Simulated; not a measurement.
## Run report: MoPt2, single-point calculation

System: MoPt2 (Immm, 3 atoms in the cell).
Method: DFT PBE, scalar-relativistic, plane waves, PAW; levels and slopes on a dense k mesh at the converged density, no spin polarisation.

The structure derives from an entry of the Crystallography Open Database. Figures and captions count atoms from 1; the log counts them from 0 in places.

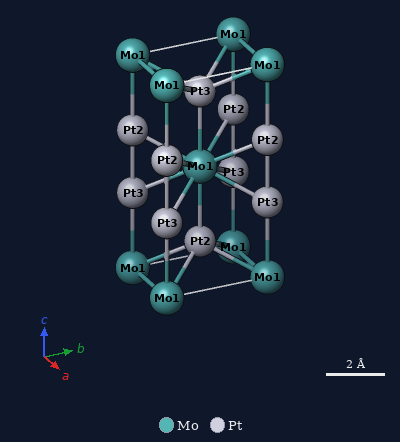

**Figure 1.** The structure as given in the input (ball-and-stick view of the cell 2 times as large as that of the calculation, set on its symmetry axes, seen at an oblique angle; atoms are numbered from 1 in the order of the input).

**The input**
```yaml
crystal:
  lattice:
    - [-1.374, 1.9575, 4.119]
    - [1.374, -1.9575, 4.119]
    - [1.374, 1.9575, -4.119]
  atoms:
    - { symbol: Mo, position: [0.0, 0.0, 0.0] }
    - { symbol: Pt, position: [0.647, 0.647, 0.0] }
    - { symbol: Pt, position: [0.353, 0.353, 0.0] }
basis:
  ecutwfc: 420
kpoints:
  mp_grid: { grid: [18, 18, 18] }
hamiltonian:
  xc: pbe
scf:
  occupations: { method: gaussian, width: 0.05 }
output:
  forces: true
  eigenvalues: true
  eigenstates:
    nscf_kmesh: { grid: [18, 18, 18] }
    top_band: c6
    de_dk: true
    localisation: true
  stress: true
checkpoint:
  write: ck
  compress: false
  write_wavefunctions: false
  write_every: 100000
```

Hardware: 1 thread of Arm Neoverse V1, 24 GiB of memory available, shared host.

Launch command:
```bash
dft run input.yaml --threads 1 --pin off --max-ram 3072MiB --backend cpu --events-out ev --progress --plain --runs-dir out
```

**Output**
```
basis.fft_grid_basis auto: the FFT boxes are laid along the combinations [[1, 0, 1], [0, 1, 1], [0, 0, 1]] of the cell's own vectors, 3.915, 2.748 and 4.763 Å long. The dense box has 27×20×32 points. Along the cell's own vectors, as sized, it would have 32×32×32, 1.90 times as many. Of the 8 symmetry operations that the crystal satisfies within crystal.symmetry.tolerance (time reversal apart; of a slab, those that keep its plane) the dense box along the cell's own vectors carries 8, and the one as laid loses 6 of those. basis.fft_grid_basis: typed keeps the cell's own vectors: state it where this run's energies or levels are differenced outside the engine with another run's, or held beside a run that keeps those vectors.
Engine: dft, aarch64-unknown-linux-gnu
Pseudopotentials: kind: paw
Pseudopotential: Mo, paw, valence charge 14, recommended cutoff 420 eV (normal), Mo.paw
Pseudopotential: Pt, paw, valence charge 18, recommended cutoff 420 eV (normal), Pt.paw
Functional definition: PBE
  parameter kappa = 0.804
  parameter beta = 0.06672455060314922
  exchange = pbe_x(kappa = kappa, mu = beta*pi^2/3)
  correlation = pbe_c(beta = beta)
Crystal: 3 atoms, lattice volume = 44.314 Å³
Basis set: ecut = 420 eV, 851 PW (Γ), FFT grids on a1+a3, a2+a3, a3, exchange–correlation on 54×40×64 points (8 copies of the dense FFT grid, shifted against one another)
Bands: 30, of which v1, the nominal top of the filled ones, is band 25 counted from 1 (24 counted from 0)
Symmetry: 8 space group operations
Space group: Immm (ITA 71), of the structure as read, at distance tolerance 3.5e-5 Å
k-points: 865 of 5832
Non-local potential: Mo, projectors of the file, l = 0: 3, l = 1: 2, l = 2: 2, l = 3: 1
Non-local potential: Pt, projectors of the file, l = 0: 3, l = 1: 2, l = 2: 2, l = 3: 1
PAW form: soft (Blöchl's): semilocal exchange-correlation on the pseudo side does not see the compensation charge
PAW one-centre angular grid: Mo, 590 points (default); XC on 64 Gauss nodes
PAW one-centre angular grid: Pt, 590 points (default); XC on 64 Gauss nodes
Initial density: superposition of atomic densities (neutral atoms: chi_scale 0, normalization atom), corrected by the library's trained network
Initial wavefunctions: pseudopotential atomic-orbital guess
Functional: x = pbe(κ = 0.804, μ = 0.2195149727645171), c = pbe(β = 0.06672455060314922)
SCF iter   1: F=—  HF=-30002.482434 eV  |F-HF|=—  |Δ(HF+E_count)|=         —  Δρ=6.05e-3  dr2=8.26e-3  ethr=1.77e-3  ⟨swp⟩=6.1  Hψ=99076  notcnv=0
preconditioner: auto → Kerker (q_TF=auto, 2.784 Å⁻¹)  [metal: Δε(μ)=0.004 eV  Ē_g=6.590 eV  σ=0.050 eV  W_gap=0.05  n_scr=10 (ndim 8)  ℏωp=28.4 eV  f_vac=0.000  D(μ)=1.41/eV (n_scr^D=6)]
SCF iter   2: F=—  HF=-30002.484149 eV  |F-HF|=—  |Δ(HF+E_count)|=   1.71e-3  Δρ=3.35e-3  dr2=2.56e-3  ethr=1.65e-5  ⟨swp⟩=1.8  Hψ=38152  notcnv=0
SCF iter   3: F=—  HF=-30002.484421 eV  |F-HF|=—  |Δ(HF+E_count)|=   2.73e-4  Δρ=3.72e-4  dr2=5.48e-5  ethr=5.12e-6  ⟨swp⟩=2.4  Hψ=40968  notcnv=0
SCF iter   4: F=—  HF=-30002.484431 eV  |F-HF|=—  |Δ(HF+E_count)|=   9.56e-6  Δρ=7.40e-5  dr2=2.18e-6  ethr=1.10e-7  ⟨swp⟩=2.2  Hψ=35394  notcnv=0
SCF iter   5: F=—  HF=-30002.484422 eV  |F-HF|=—  |Δ(HF+E_count)|=   8.65e-6  Δρ=1.89e-5  dr2=1.91e-7  ethr=4.35e-9  ⟨swp⟩=2.6  Hψ=44421  notcnv=0
SCF iter   6: F=—  HF=-30002.484422 eV  |F-HF|=—  |Δ(HF+E_count)|=   2.35e-8  Δρ=4.21e-6  dr2=8.07e-9  ethr=3.82e-10  ⟨swp⟩=2.0  Hψ=35912  notcnv=0
SCF iter   7: F=—  HF=-30002.484422 eV  |F-HF|=—  |Δ(HF+E_count)|=  3.86e-10  Δρ=1.19e-6  dr2=5.64e-10  ethr=1.61e-11  ⟨swp⟩=2.5  Hψ=36478  notcnv=0
SCF iter   8: F=—  HF=-30002.484422 eV  |F-HF|=—  |Δ(HF+E_count)|=  2.18e-11  Δρ=2.24e-7  dr2=2.31e-11  ethr=1.13e-12  ⟨swp⟩=2.0  Hψ=36256  notcnv=0
SCF iter   9: F=-30002.484422 eV  HF=-30002.484422 eV  |F-HF|=0.00e0  |Δ(HF+E_count)|=    0.00e0  Δρ=4.06e-8  dr2=7.60e-13  ethr=1.00e-12  ⟨swp⟩=6.7  Hψ=111043  notcnv=0
SCF 1 converged in 9 iterations: F = -30002.484422 eV  dr2 = 7.60e-13
  greatest PAW one-centre occupation: 1.000 electrons in one spin orbital (limit 2), on the Pt atom at site 2 (counted from 0), in its partial waves of l = 0
NSCF: frozen V_eff on 865 k-points
SCF converged after 9 iterations
Free energy (F): -30002.484422 eV
Harris-Foulkes:  -30002.484422 eV  (|F-HF|=0.00e0)
Internal energy: -30002.482605 eV  (E = F + TS)
E sigma→0 (E₀):  -30002.483514 eV
Entropy (-TS):   -0.001818 eV (-0.606 meV/atom)
Fermi energy:    23.810887 eV
--- Per-component energies (eV) ---
  E_band       = -285.495372
  E_kinetic    = 1724.244298
  E_local      = -3764.542142  (includes V_loc(G=0)·N_el)
  E_nonlocal   = 540.023709
  E_hartree    = 1388.427066
  E_xc         = -711.014555
  E_vxc        = -840.037794  (∫ρ·V_xc dr)
  E_paw        = -22109.493559  (= ΣΔE_a)
  E_vpaw       = -722.038007  (= ΣTr[D̂ρ^β])
  E_aug_tail   = 0.000417  (compensation charges beyond the density's cutoff)
  E_ewald      = -7070.127838
  E_smearing   = -0.001818  (= −TS)
  E_closure    = 0.000000  (closes the sum)
  Σ components = -30002.484422   (vs F -30002.484422, Δ=0.00e0)
--- Forces (eV/Å), atoms counted from 1 ---
  atom   1  Mo     0.00000000     0.00000000     0.00000000
  atom   2  Pt     0.00000000     0.00000000     5.15150689
  atom   3  Pt     0.00000000    -0.00000000    -5.15150689
  max |Σ_I F_I| component: 8.88e-16 eV/Å
--- Stress (GPa, compression-positive) ---
       12.176279      -0.000000       0.000000
       -0.000000      15.358402       0.000000
        0.000000       0.000000      37.409487
  P = ⅓ Tr σ = 21.6481 GPa (216.481 kbar)
--- Band table (eV; the first three rows and the last of 865) ---
  k-point 0: bands = ["-75.2240", "-75.1781", "-37.6299", "-29.8023", "-29.4727", "-29.4285", "-29.2418", "-29.2315", "-29.2267", "-11.7666", "-11.7241", "-11.2041", "13.8856", "17.5956", "17.7629", "18.5858", "18.9912", "19.3860", "19.8467", "19.9972", "20.6387", "20.8592", "21.7758", "22.0653", "22.2426", "22.9900", "24.8231", "26.1425", "28.9524", "29.9829"]
  k-point 1: bands = ["-75.2235", "-75.1779", "-37.6268", "-29.8010", "-29.4709", "-29.4285", "-29.2508", "-29.2420", "-29.2239", "-11.7651", "-11.7204", "-11.2328", "14.0145", "17.6733", "17.8463", "18.5628", "18.9747", "19.2216", "19.8234", "19.9710", "20.4817", "21.1163", "21.3416", "22.0286", "22.7226", "23.0471", "24.7971", "26.1157", "29.1328", "30.0406"]
  k-point 2: bands = ["-75.2220", "-75.1772", "-37.6180", "-29.7970", "-29.4656", "-29.4291", "-29.2765", "-29.2653", "-29.2226", "-11.7604", "-11.7099", "-11.3148", "14.3846", "17.8770", "18.0824", "18.4266", "18.9107", "18.9374", "19.7233", "19.8949", "20.3744", "20.9553", "21.4712", "21.9739", "23.1717", "23.2024", "24.7740", "26.0003", "29.6112", "30.2508"]
  k-point 864: bands = ["-75.2146", "-75.1876", "-37.6314", "-29.7294", "-29.5323", "-29.3683", "-29.2986", "-29.2817", "-29.1915", "-11.7639", "-11.7335", "-11.2032", "16.0080", "16.4284", "16.6792", "17.1945", "18.0662", "19.5364", "20.2588", "20.5956", "20.8290", "21.0859", "22.0331", "22.5501", "23.0960", "24.9692", "24.9893", "25.4856", "25.9449", "26.4500"]
--- Fermi surface from the table of eigenstates, both spin states counted (twice the sheets' area in a run without spin) ---
  How far the three rows differ hints at the mesh's error and does not bound it.
  reading                E - E_F (eV)   area (Å⁻²)  resistivity times mean free path along x, y, z (Ω·m²), under one mean free path over the surface
  by tetrahedra               -0.0086       37.074  5.0184e-16  9.9611e-16  1.5589e-15
  by the states' slopes        0.0076       36.434  5.0271e-16  1.0312e-15  1.6224e-15
  on every second point       -0.0410       34.178  5.3633e-16  1.0557e-15  1.8444e-15
```

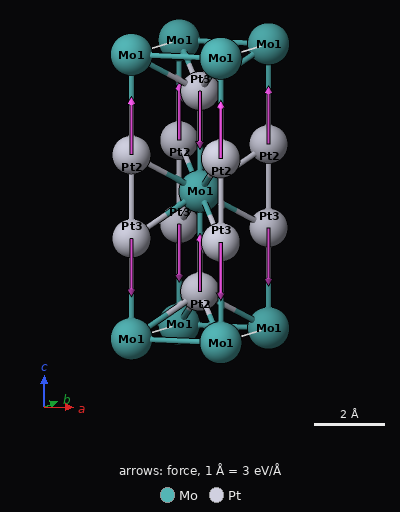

**Figure 2.** Forces on the atoms as pink arrows (ball-and-stick view of the cell 2 times as large as that of the calculation, set on its symmetry axes, seen slightly off an axis; atoms are numbered from 1 in the order of the input). The largest act on Pt2, Pt3 (5.15 eV/Å). The geometry is not a stationary point of this energy.

**Summary**

```csv
quantity,value
outcome,converged
space group (tolerance 0.01 Å),Immm (71)
electrons treated,50
free energy,−30002.4844 eV
Fermi energy,23.811 eV
pressure,21.65 GPa
largest force (length of the vector),5.152 eV/Å
wall time,2 min
peak memory,0.95 GiB
```

**Remarks**

Spin–orbit coupling is left out, which matters for Pt.
